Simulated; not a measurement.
## Ca_Mg in MgO (Fm-3m), charge +1

How does the lattice of MgO (Fm-3m) respond to Ca_Mg at charge +1, and which states lie at the filling edge? The model is a cell of 54 host atoms with 1 Mg taken out and 1 Ca put in.

Main program and level: unnamed code; plane-wave PAW DFT, r2SCAN; relaxation and single points of a defect supercell at fixed charge in a uniform background.

**1. Set-up**

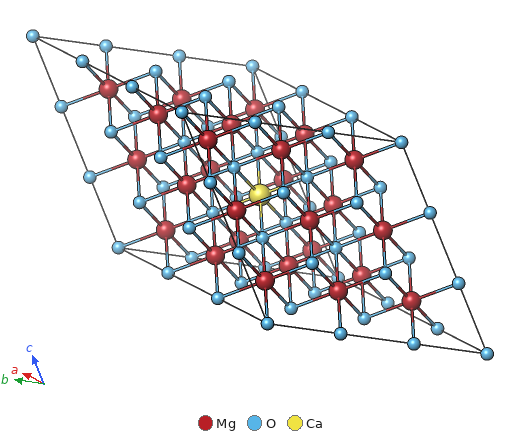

The cell as given, from a free direction (magnesium red, oxygen blue, calcium yellow). Bonds to atoms that aren't drawn are left out. Some periodic images of atoms are drawn too.

The cell holds 54 atoms: 26 Mg, 27 O and 1 Ca. Cell: a = 8.925 Å, b = 8.925 Å, c = 8.925 Å, α = 60.0°, β = 60.0°, γ = 60.0°. It derives from MgO (space group Fm-3m). Nearest the centre at fractional (0.667, 0.667, 0.333): Ca51 at 0.00 Å, O28 at 2.10 Å, O44 at 2.10 Å, O32 at 2.10 Å, O34 at 2.10 Å, O46 at 2.10 Å, O50 at 2.10 Å, Mg9 at 2.98 Å. The cell carries charge +1.

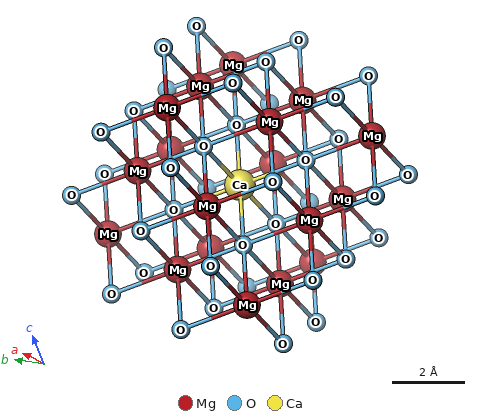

The atoms within 5 Å of the centre.

Known beforehand: the electronic dielectric constant, 3.24, and the static one, 10.37, from a response run on this crystal (DFPT, PBEsol) at that run's own cell.

The cell's shortest repeat is 8.9 Å.

The run is spin-polarised, with the moment locked to 1 μB.

**2. Relaxation, r2SCAN**

Random displacements of about 0.05 Å break the site symmetry at the start, so that the relaxation can reach a distorted minimum if there is one. Forces are taken at one point at (¼, ¼, ¼). The cell holds 1 electron fewer than the neutral one, with a uniform background that keeps it neutral on the whole. The electron count is odd, so at least one spin is unpaired; this run locks the moment at 1 μB.

File qp1_M1.relax/input.yaml:

```yaml
crystal:
  lattice:
    - [0.0, 6.31124291, 6.31124291]
    - [6.31124291, 0.0, 6.31124291]
    - [6.31124291, 6.31124291, 0.0]
  atoms:
    - { symbol: Mg, position: [0.0, 0.0, 0.0] }
    - { symbol: O, position: [0.16666667, 0.16666667, 0.16666667] }
    - { symbol: Mg, position: [0.0, 0.0, 0.33333333] }
    - { symbol: O, position: [0.16666667, 0.16666667, 0.5] }
    - { symbol: Mg, position: [0.0, 0.0, 0.66666667] }
    - { symbol: O, position: [0.16666667, 0.16666667, 0.83333333] }
    - { symbol: Mg, position: [0.0, 0.33333333, 0.0] }
    - { symbol: O, position: [0.16666667, 0.5, 0.16666667] }
    - { symbol: Mg, position: [0.0, 0.33333333, 0.33333333] }
    - { symbol: O, position: [0.16666667, 0.5, 0.5] }
    - { symbol: Mg, position: [0.0, 0.33333333, 0.66666667] }
    - { symbol: O, position: [0.16666667, 0.5, 0.83333333] }
    - { symbol: Mg, position: [0.0, 0.66666667, 0.0] }
    - { symbol: O, position: [0.16666667, 0.83333333, 0.16666667] }
    - { symbol: Mg, position: [0.0, 0.66666667, 0.33333333] }
    - { symbol: O, position: [0.16666667, 0.83333333, 0.5] }
    - { symbol: Mg, position: [0.0, 0.66666667, 0.66666667] }
    - { symbol: O, position: [0.16666667, 0.83333333, 0.83333333] }
    - { symbol: Mg, position: [0.33333333, 0.0, 0.0] }
    - { symbol: O, position: [0.5, 0.16666667, 0.16666667] }
    - { symbol: Mg, position: [0.33333333, 0.0, 0.33333333] }
    - { symbol: O, position: [0.5, 0.16666667, 0.5] }
    - { symbol: Mg, position: [0.33333333, 0.0, 0.66666667] }
    - { symbol: O, position: [0.5, 0.16666667, 0.83333333] }
    - { symbol: Mg, position: [0.33333333, 0.33333333, 0.0] }
    - { symbol: O, position: [0.5, 0.5, 0.16666667] }
    - { symbol: Mg, position: [0.33333333, 0.33333333, 0.33333333] }
    - { symbol: O, position: [0.5, 0.5, 0.5] }
    - { symbol: Mg, position: [0.33333333, 0.33333333, 0.66666667] }
    - { symbol: O, position: [0.5, 0.5, 0.83333333] }
    - { symbol: Mg, position: [0.33333333, 0.66666667, 0.0] }
    - { symbol: O, position: [0.5, 0.83333333, 0.16666667] }
    - { symbol: Mg, position: [0.33333333, 0.66666667, 0.33333333] }
    - { symbol: O, position: [0.5, 0.83333333, 0.5] }
    - { symbol: Mg, position: [0.33333333, 0.66666667, 0.66666667] }
    - { symbol: O, position: [0.5, 0.83333333, 0.83333333] }
    - { symbol: Mg, position: [0.66666667, 0.0, 0.0] }
    - { symbol: O, position: [0.83333333, 0.16666667, 0.16666667] }
    - { symbol: Mg, position: [0.66666667, 0.0, 0.33333333] }
    - { symbol: O, position: [0.83333333, 0.16666667, 0.5] }
    - { symbol: Mg, position: [0.66666667, 0.0, 0.66666667] }
    - { symbol: O, position: [0.83333333, 0.16666667, 0.83333333] }
    - { symbol: Mg, position: [0.66666667, 0.33333333, 0.0] }
    - { symbol: O, position: [0.83333333, 0.5, 0.16666667] }
    - { symbol: Mg, position: [0.66666667, 0.33333333, 0.33333333] }
    - { symbol: O, position: [0.83333333, 0.5, 0.5] }
    - { symbol: Mg, position: [0.66666667, 0.33333333, 0.66666667] }
    - { symbol: O, position: [0.83333333, 0.5, 0.83333333] }
    - { symbol: Mg, position: [0.66666667, 0.66666667, 0.0] }
    - { symbol: O, position: [0.83333333, 0.83333333, 0.16666667] }
    - { symbol: Ca, position: [0.66666667, 0.66666667, 0.33333333] }
    - { symbol: O, position: [0.83333333, 0.83333333, 0.5] }
    - { symbol: Mg, position: [0.66666667, 0.66666667, 0.66666667] }
    - { symbol: O, position: [0.83333333, 0.83333333, 0.83333333] }
  host:
    repeats: [3, 3, 3]
    atoms:
      - { symbol: Mg, position: [0.0, 0.0, 0.0] }
      - { symbol: O, position: [0.5, 0.5, 0.5] }
total_charge: 1
basis:
  ecutwfc: 500
  xc_grid: 2
hamiltonian:
  xc: r2scan
  pseudopotentials: { kind: paw, paw: { folder: soft_1 } }
kpoints:
  mp_grid: { grid: [1, 1, 1], shift: [0.25, 0.25, 0.25] }
magnetization:
  spin_polarized: true
  initial_magnetization: 1
  spin_locking: { lock_magnetization: hard }
scf:
  occupations: { method: fixed }
  max_iter: 100
output:
  forces: true
  charged_corrections:
    epsilon: 3.24
    static_epsilon: 10.37
    defect_position: [0.666667, 0.666667, 0.333333]
relax:
  f_tol: 0.02
  max_steps: 80
  random_displacement: { amplitude: 0.05, seed: 1637 }
checkpoint:
  write: "../qp1_M1.relax.run"
  compress: false
  write_wavefunctions: true
  write_every: 100000
```

Command:

```
dft run input.yaml --threads 4 --pin off --max-ram 7536MiB --backend cpu --events-out ev --progress --plain --runs-dir out
```

Numbers of over 12 decimals in the logs are rounded to 6 here.

Log:

```text
[... repeated set-up lines and file paths are left out, and long positions are rounded to six places ...]
Warning: This run holds its total moment fixed (magnetization.spin_locking.lock_magnetization: hard) and mixes its density by anderson or broyden (scf.mixing.algorithm, typed or taken by auto). [...]
Engine: dft, aarch64-unknown-linux-gnu
Pseudopotentials: kind: paw
Pseudopotential: Mg, paw, valence charge 10, recommended cutoff 500 eV (meta_gga), soft_1/Mg.paw
Pseudopotential: O, paw, valence charge 6, recommended cutoff 500 eV (meta_gga), soft_1/O.paw
Pseudopotential: Ca, paw, valence charge 10, recommended cutoff 500 eV (meta_gga), soft_1/Ca.paw
Functional definition: r2SCAN
  parameter k0 = 0.174
  parameter k1 = 0.065
  parameter a1 = 4.9479
  exchange = r2scan_x(k0 = k0, k1 = k1, a1 = a1)
  correlation = r2scan_c
Crystal: 54 atoms, lattice volume = 502.776 Å³
Basis set: ecut = 500 eV, 12675 PW (Γ), exchange–correlation on 144×144×144 points (8 copies of the dense FFT grid, shifted against one another)
Bands: 270, of which v1, the nominal top of the filled ones, is band 216 counted from 1 (215 counted from 0)
Symmetry: 1 space group operations
k-points: 1
Non-local potential: Mg, projectors of the file, l = 0: 3, l = 1: 2, l = 2: 1
Non-local potential: O, projectors of the file, l = 0: 2, l = 1: 2, l = 2: 1
Non-local potential: Ca, projectors of the file, l = 0: 3, l = 1: 2, l = 2: 2
PAW form: soft (Blöchl's): semilocal exchange-correlation on the pseudo side does not see the compensation charge
PAW frozen core: Mg, regenerated for the run's functional (the file was generated under x = pbe(κ = 0.804, μ = 0.219515), c = pbe(β = 0.066725))
PAW frozen core: O, regenerated for the run's functional (the file was generated under x = pbe(κ = 0.804, μ = 0.219515), c = pbe(β = 0.066725))
PAW frozen core: Ca, regenerated for the run's functional (the file was generated under x = pbe(κ = 0.804, μ = 0.219515), c = pbe(β = 0.066725))
PAW one-centre angular grid: Mg, 302 points (default); XC on 224 Gauss nodes
PAW one-centre angular grid: O, 302 points (default); XC on 160 Gauss nodes
PAW one-centre angular grid: Ca, 302 points (default); XC on 160 Gauss nodes
Initial density: superposition of atomic densities (chi_scale 0.1, normalization cell, long waves kept (reshape's long-wave potential 0.08 eV rms))
Starting moments: Σ|m| = 1 μB on 54 of 54 sites
Initial wavefunctions: pseudopotential atomic-orbital guess
Functional: x = r2scan, c = r2scan; τ floored in thin density (d = 2e-4 eV/Å³)
SCF iter   1: F=—  HF=-67346.470715 eV  |F-HF|=—  |Δ(HF+E_count)|=         —  Δρ=4.51e-2 (↑4.11e-2 ↓4.51e-2)  dr2=2.59e1  dr2_τ=4.99e-1  dr2_m=1.11e-1  M=1.000 μB ∫|m|=1.045 μB  β_m=1.20  ethr=3.10e-3  ⟨swp⟩=6.0  Hψ=1652  notcnv=0  defer=100
preconditioner: auto → Resta (q_TF=auto, 2.659 Å⁻¹)  ε∞=3.0  [insulator: Δε(μ)=0.017 eV  Ē_g=17.232 eV  n_scr=168 (ndim 8)  ℏωp=24.6 eV  f_vac=0.000  ε∞_Penn≈3.0]
spin=Collinear: Resta preconditioning applied to the charge; magnetization (m = ρ↑ − ρ↓) channel mixes plain (no charge-response kernel on spin).
SCF iter   2: F=—  HF=-67350.184231 eV  |F-HF|=—  |Δ(HF+E_count)|=    3.71e0  Δρ=3.00e-2 (↑3.00e-2 ↓2.93e-2)  dr2=1.25e1  dr2_τ=8.95e-2  dr2_m=1.12e-2  M=1.000 μB ∫|m|=1.176 μB  β_m=1.20  ethr=3.10e-3  ⟨swp⟩=3.5  Hψ=919  notcnv=0  defer=103  κ⁻¹=1.0e0(r=1)
SCF iter   3: F=—  HF=-67353.343338 eV  |F-HF|=—  |Δ(HF+E_count)|=    3.16e0  Δρ=1.24e-2 (↑1.01e-2 ↓1.24e-2)  dr2=1.80e0  dr2_τ=2.99e-2  dr2_m=3.51e-2  M=1.000 μB ∫|m|=1.231 μB  β_m=1.20  ethr=2.90e-3  ⟨swp⟩=3.0  Hψ=1413  notcnv=0  defer=105  κ⁻¹=8.1e-2(r=2)
SCF iter   4: F=—  HF=-67354.217294 eV  |F-HF|=—  |Δ(HF+E_count)|=   8.74e-1  Δρ=6.12e-3 (↑6.12e-3 ↓5.68e-3)  dr2=4.22e-1  dr2_τ=1.08e-2  dr2_m=1.09e-2  M=1.000 μB ∫|m|=1.192 μB  β_m=1.20  ethr=4.19e-4  ⟨swp⟩=2.5  Hψ=637  notcnv=0  defer=105  κ⁻¹=5.4e-2(r=3)
SCF iter   5: F=—  HF=-67354.539343 eV  |F-HF|=—  |Δ(HF+E_count)|=   3.22e-1  Δρ=4.12e-3 (↑3.32e-3 ↓4.12e-3)  dr2=1.54e-1  dr2_τ=3.59e-3  dr2_m=6.57e-3  M=1.000 μB ∫|m|=1.188 μB  β_m=1.20  ethr=9.79e-5  ⟨swp⟩=2.0  Hψ=620  notcnv=0  defer=105  κ⁻¹=6.4e-3(r=4)
SCF iter   6: F=—  HF=-67354.592040 eV  |F-HF|=—  |Δ(HF+E_count)|=   5.27e-2  Δρ=2.68e-3 (↑2.03e-3 ↓2.68e-3)  dr2=5.88e-2  dr2_τ=1.37e-3  dr2_m=4.23e-3  M=1.000 μB ∫|m|=1.188 μB  β_m=1.20  ethr=3.58e-5  ⟨swp⟩=2.0  Hψ=670  notcnv=0  defer=105  κ⁻¹=3.6e-3(r=5)
SCF iter   7: F=—  HF=-67354.611899 eV  |F-HF|=—  |Δ(HF+E_count)|=   1.99e-2  Δρ=8.18e-4 (↑7.59e-4 ↓8.18e-4)  dr2=7.33e-3  dr2_τ=1.57e-4  dr2_m=2.53e-4  M=1.000 μB ∫|m|=1.185 μB  β_m=1.20  ethr=1.36e-5  ⟨swp⟩=2.5  Hψ=919  notcnv=0  defer=105  κ⁻¹=8.6e-4(r=6)
SCF iter   8: F=—  HF=-67354.616529 eV  |F-HF|=—  |Δ(HF+E_count)|=   4.63e-3  Δρ=4.51e-4 (↑3.40e-4 ↓4.51e-4)  dr2=1.71e-3  dr2_τ=4.72e-5  dr2_m=1.01e-4  M=1.000 μB ∫|m|=1.186 μB  β_m=1.20  ethr=1.70e-6  ⟨swp⟩=2.0  Hψ=716  notcnv=0  defer=105  κ⁻¹=2.1e-4(r=7)
SCF iter   9: F=—  HF=-67354.618003 eV  |F-HF|=—  |Δ(HF+E_count)|=   1.47e-3  Δρ=2.08e-4 (↑2.02e-4 ↓2.08e-4)  dr2=3.59e-4  dr2_τ=1.29e-5  dr2_m=6.29e-6  M=1.000 μB ∫|m|=1.186 μB  β_m=1.20  ethr=3.97e-7  ⟨swp⟩=2.0  Hψ=608  notcnv=0  defer=105  κ⁻¹=2.2e-5(r=8)
SCF iter  10: F=—  HF=-67354.618598 eV  |F-HF|=—  |Δ(HF+E_count)|=   5.95e-4  Δρ=1.38e-4 (↑1.28e-4 ↓1.38e-4)  dr2=1.45e-4  dr2_τ=5.21e-6  dr2_m=2.49e-6  M=1.000 μB ∫|m|=1.186 μB  β_m=1.20  ethr=8.32e-8  ⟨swp⟩=2.0  Hψ=577  notcnv=0  defer=105  κ⁻¹=8.3e-6(r=8)
SCF iter  11: F=—  HF=-67354.618929 eV  |F-HF|=—  |Δ(HF+E_count)|=   3.31e-4  Δρ=4.85e-5 (↑4.85e-5 ↓4.61e-5)  dr2=2.18e-5  dr2_τ=5.14e-7  dr2_m=2.41e-7  M=1.000 μB ∫|m|=1.185 μB  β_m=1.20  ethr=3.36e-8  ⟨swp⟩=2.0  Hψ=872  notcnv=0  defer=105  κ⁻¹=1.9e-5(r=8)
SCF iter  12: F=—  HF=-67354.618957 eV  |F-HF|=—  |Δ(HF+E_count)|=   2.86e-5  Δρ=2.17e-5 (↑1.71e-5 ↓2.17e-5)  dr2=3.06e-6  dr2_τ=9.93e-8  dr2_m=2.40e-7  M=1.000 μB ∫|m|=1.185 μB  β_m=1.20  ethr=2.32e-9  ⟨swp⟩=4.0  Hψ=1441  notcnv=0  κ⁻¹=1.7e-5(r=8)
SCF iter  13: F=-67354.618959 eV  HF=-67354.618958 eV  |F-HF|=7.86e-7  |Δ(HF+E_count)|=   7.08e-7  Δρ=1.07e-5 (↑1.07e-5 ↓1.07e-5)  dr2=8.32e-7  dr2_τ=2.55e-8  dr2_m=6.63e-9  M=1.000 μB ∫|m|=1.185 μB  ethr=7.10e-10  ⟨swp⟩=3.0  Hψ=1071  notcnv=0
SCF 1 converged in 13 iterations: F = -67354.618959 eV  dr2 = 8.32e-7
  greatest PAW one-centre occupation: 1.000 electrons in one spin orbital (limit 2), on the Mg atom at site 2 (counted from 0), in its partial waves of l = 0
[...]
SCF iter   5: F=—  HF=-67356.206841 eV  |F-HF|=—  |Δ(HF+E_count)|=   1.77e-6  Δρ=7.63e-6 (↑6.91e-6 ↓7.63e-6)  dr2=4.06e-7  dr2_τ=4.89e-9  dr2_m=1.42e-8  M=1.000 μB ∫|m|=1.189 μB  β_m=1.20  ethr=7.80e-10  ⟨swp⟩=2.0  Hψ=872  notcnv=0  defer=98  κ⁻¹=1.1e-3(r=4)
SCF iter   6: F=—  HF=-67356.206841 eV  |F-HF|=—  |Δ(HF+E_count)|=   1.72e-7  Δρ=6.59e-6 (↑4.59e-6 ↓6.59e-6)  dr2=2.19e-7  dr2_τ=2.64e-9  dr2_m=7.45e-9  M=1.000 μB ∫|m|=1.189 μB  β_m=1.20  ethr=2.32e-11  ⟨swp⟩=3.0  Hψ=1384  notcnv=0  κ⁻¹=3.2e-4(r=5)
SCF iter   7: F=—  HF=-67356.206841 eV  |F-HF|=—  |Δ(HF+E_count)|=   7.23e-8  Δρ=5.32e-6 (↑3.56e-6 ↓5.32e-6)  dr2=1.38e-7  dr2_τ=1.25e-9  dr2_m=5.44e-9  M=1.000 μB ∫|m|=1.189 μB  β_m=1.20  ethr=5.09e-11  ⟨swp⟩=2.0  Hψ=653  notcnv=0  defer=98  κ⁻¹=7.4e-5(r=6)
SCF iter   8: F=—  HF=-67356.206841 eV  |F-HF|=—  |Δ(HF+E_count)|=   5.45e-8  Δρ=4.25e-6 (↑2.50e-6 ↓4.25e-6)  dr2=8.24e-8  dr2_τ=4.79e-10  dr2_m=4.00e-9  M=1.000 μB ∫|m|=1.189 μB  β_m=1.20  ethr=2.32e-11  ⟨swp⟩=3.0  Hψ=1200  notcnv=0  κ⁻¹=1.5e-5(r=7)
SCF iter   9: F=—  HF=-67356.206841 eV  |F-HF|=—  |Δ(HF+E_count)|=   2.02e-8  Δρ=3.74e-6 (↑2.27e-6 ↓3.74e-6)  dr2=6.40e-8  dr2_τ=3.57e-10  dr2_m=2.74e-9  M=1.000 μB ∫|m|=1.189 μB  β_m=1.20  ethr=1.91e-11  ⟨swp⟩=3.0  Hψ=1169  notcnv=0  κ⁻¹=8.0e-6(r=8)
SCF iter  10: F=—  HF=-67356.206841 eV  |F-HF|=—  |Δ(HF+E_count)|=   3.45e-8  Δρ=2.61e-6 (↑1.77e-6 ↓2.61e-6)  dr2=3.38e-8  dr2_τ=2.45e-10  dr2_m=1.28e-9  M=1.000 μB ∫|m|=1.189 μB  β_m=1.20  ethr=1.49e-11  ⟨swp⟩=3.0  Hψ=1200  notcnv=0  κ⁻¹=4.1e-5(r=8)
SCF iter  11: F=-67356.206841 eV  HF=-67356.206841 eV  |F-HF|=3.23e-9  |Δ(HF+E_count)|=   2.25e-8  Δρ=1.21e-6 (↑9.17e-7 ↓1.21e-6)  dr2=9.25e-9  dr2_τ=1.45e-10  dr2_m=2.34e-10  M=1.000 μB ∫|m|=1.189 μB  ethr=7.85e-12  ⟨swp⟩=3.5  Hψ=1208  notcnv=0
SCF 6 converged in 11 iterations: F = -67356.206841 eV  dr2 = 9.25e-9
relax step   6: F+E_penalty+E_count = -67356.20684139 eV  Δ(F+E_penalty+E_count) = -2.211e-4 eV  max|allowed force component| = 6.162e-3 eV/Å  Δτ_max = 0.0018 Å  (11 SCF iters, accepted)
NSCF: frozen V_eff on 1 k-points
the band table was solved once a step of the walk had ended and its energy, with any forces and stress, was formed, with the checks that follow a solve (2273 applications of the Hamiltonian). They found nothing against the state; [...]
iter 1 solved again at ethr=2.18e-12 eV; its pass at ethr=3.10e-3 eV (dr2=9.41e-9 eV) is discarded
SCF iter   1: F=—  HF=-67356.206841 eV  |F-HF|=—  |Δ(HF+E_count)|=         —  Δρ=1.21e-6 (↑9.16e-7 ↓1.21e-6)  dr2=9.24e-9  dr2_τ=1.45e-10  dr2_m=2.37e-10  M=1.000 μB ∫|m|=1.189 μB  β_m=1.20  ethr=2.18e-12  ⟨swp⟩=2.5  Hψ=1930  notcnv=0
SCF iter   2: F=-67356.206841 eV  HF=-67356.206841 eV  |F-HF|=2.31e-9  |Δ(HF+E_count)|=   2.05e-9  Δρ=1.00e-6 (↑7.47e-7 ↓1.00e-6)  dr2=6.09e-9  dr2_τ=7.21e-11  dr2_m=1.15e-10  M=1.000 μB ∫|m|=1.189 μB  ethr=2.14e-12  ⟨swp⟩=2.0  Hψ=979  notcnv=0
SCF 7 converged in 2 iterations: F = -67356.206841 eV  dr2 = 6.09e-9
NSCF: frozen V_eff on 1 k-points
the band table was solved once a step of the walk had ended and its energy, with any forces and stress, was formed, with the checks that follow a solve (1589 applications of the Hamiltonian). They found nothing against the state; [...]
SCF converged after 2 iterations
Stability not checked: this state was not tested for a lower state beside it, because the mixer in use, unlike msr1, does not test its closes by its own steps (another_mixer; see scf.mixing.algorithm and scf.lower_state_search)
Magnetization: 1.0000 μB (216.0000 up, 215.0000 down)
Absolute magnetization: 1.1894 μB (∫|ρ↑−ρ↓|, with the PAW one-centre terms)
Spin contamination: 0.0010 ħ² per cell (⟨S²⟩ above its minimum at these occupations)
Per-site moments (μB) at R_I (Å): [(-0.000226731, 0.832162), (0.038155, 0.859676), (-0.000331686, 0.866533), [... 51 left out ...]
Free energy (F): -67356.206841 eV
Harris-Foulkes:  -67356.206841 eV  (|F-HF|=2.31e-9)
Internal energy: -67356.206841 eV  (E = F + TS)
E sigma→0 (E₀):  -67356.206841 eV
Fermi energy:    7.840024 (↑ 7.804496, ↓ 7.840024) eV
--- Per-component energies (eV) ---
  E_band       = -8152.451475
  E_kinetic    = 6784.717592
  E_local      = -44772.733022  (includes V_loc(G=0)·N_el)
  E_nonlocal   = 6555.542641
  E_hartree    = 14897.626312
  E_xc         = -2759.685835
  E_vxc        = -3971.825410  (∫ρ·V_xc dr)
  E_paw        = -13235.684998  (= ΣΔE_a)
  E_vpaw       = -2796.120609  (= ΣTr[D̂ρ^β])
  E_aug_tail   = 0.007409  (compensation charges beyond the density's cutoff)
  E_vtau       = 252.707441  (kinetic-family band-sum trace: ∫τ·v_τ [+ j·A + Jᵃ·Aᵃ] dr)
  E_ewald      = -34824.232454
  E_core_change = -1.764486  (= ΣΔE_core)
  E_smearing   = -0.000000  (= −TS)
  E_closure    = 0.000000  (closes the sum)
  E_deformation_potential = 18.718271  (in the stress; not in F)
  Σ components = -67356.206841   (vs F -67356.206841, Δ=0.00e0)
--- Forces (eV/Å), atoms counted from 1 ---
  atom   1  Mg    -0.00344085     0.00162084     0.00360297
  atom   2  O      0.00175617    -0.00149742    -0.00164481
  [... 25 atoms left out ...]
  atom  28  O      0.00066716     0.00026544     0.00135588
  [... 3 atoms left out ...]
  atom  32  O      0.00015482    -0.00027465     0.00011259
  [... 1 atom left out ...]
  atom  34  O     -0.00155362    -0.00061076    -0.00059426
  atom  35  Mg    -0.00114878     0.00194042    -0.00149202
  [... 8 atoms left out ...]
  atom  44  O      0.00121701    -0.00017076    -0.00105667
  [... 1 atom left out ...]
  atom  46  O     -0.00059730    -0.00004029    -0.00188403
  atom  47  Mg     0.00277975    -0.00316753    -0.00207606
  [... 2 atoms left out ...]
  atom  50  O      0.00078794    -0.00094355     0.00227389
  atom  51  Ca    -0.00096942    -0.00072361     0.00118740
  [... 1 atom left out ...]
  atom  53  Mg     0.00181914    -0.00020518    -0.00346052
  [... 1 atom left out ...]
  max |Σ_I F_I| component: 1.92e-2 eV/Å
--- Charged-cell corrections in eV (Makov–Payne, q = +1.000 e, ε = 10.370) ---
  F (periodic)     = -67356.206841  (uncorrected; the corrections below are reported, never added to it)
  E_corr1          = +0.252188  (monopole, q²α_M/2εL)
  F Makov-Payne    = -67355.954653  (F + E_corr1; no measured alignment; for a localised charge, not one spread in a band: unchecked)
  no potential alignment in this run, which stands beside a crystal: run the host's input off dft write-host-input, and read the two finished runs by dft place-levels (neither reads a slab, a wire or a sheet, whose cell leaves a vacuum)
--- Band table (eV) ---
  k-point 0 ↑: bands = ["-67.0325", "-67.0305", "-67.0220", "-67.0200", [... 262 left out ...] "21.4104", "21.4516", "21.4731", "21.5318"]
  k-point 0 ↓: bands = ["-67.0329", "-67.0309", "-67.0225", "-67.0204", [... 262 left out ...] "21.4524", "21.4980", "21.5079", "21.5545"]
--- Relaxed structure (6 steps of the walk, 5 accepted, 0 SCFs on fresh bases) ---
  F+E_penalty+E_count = -67356.20684139 eV   max|allowed force component| = 6.162e-3 eV/Å
  atoms:
    - { symbol: Mg, position: [0.000946, 0.001894, -0.001743] }
    - { symbol: O, position: [0.166439, 0.167005, 0.165975] }
    [... 25 atoms left out ...]
    - { symbol: O, position: [0.491287, 0.492270, 0.508158] }
    [... 3 atoms left out ...]
    - { symbol: O, position: [0.491391, 0.842163, 0.157590] }
    [... 1 atom left out ...]
    - { symbol: O, position: [0.491037, 0.841551, 0.507906] }
    - { symbol: Mg, position: [0.330144, 0.666941, 0.669020] }
    [... 8 atoms left out ...]
    - { symbol: O, position: [0.841968, 0.492289, 0.157487] }
    [... 1 atom left out ...]
    - { symbol: O, position: [0.841651, 0.491639, 0.507824] }
    - { symbol: Mg, position: [0.666570, 0.330615, 0.669275] }
    [... 2 atoms left out ...]
    - { symbol: O, position: [0.841690, 0.841507, 0.157255] }
    - { symbol: Ca, position: [0.666490, 0.666879, 0.332753] }
    [... 1 atom left out ...]
    - { symbol: Mg, position: [0.666516, 0.666653, 0.669306] }
    [... 1 atom left out ...]
```

Wall time 3.5 min (4 threads of Arm Neoverse V1, shared host); peak memory 2.4 GiB.

(Part 1 of 2 ends here.)

[Logs are printed without paths, hosts, clocks, repeated set-up lines and the standing remarks that a program may print on its own settings, such as how far it seeks lower states.]

[Hosts, paths, dates, database ids (printed as entryN), source tags and the programs' standing remarks are cut or masked in the printed files.]

[A defect's name tells the site on which it was built; relaxed atoms can leave that site.]

[For some hosts the program warned that the k-mesh of the response run may be too coarse for force constants and the static dielectric constant; such warnings are not shown here.]
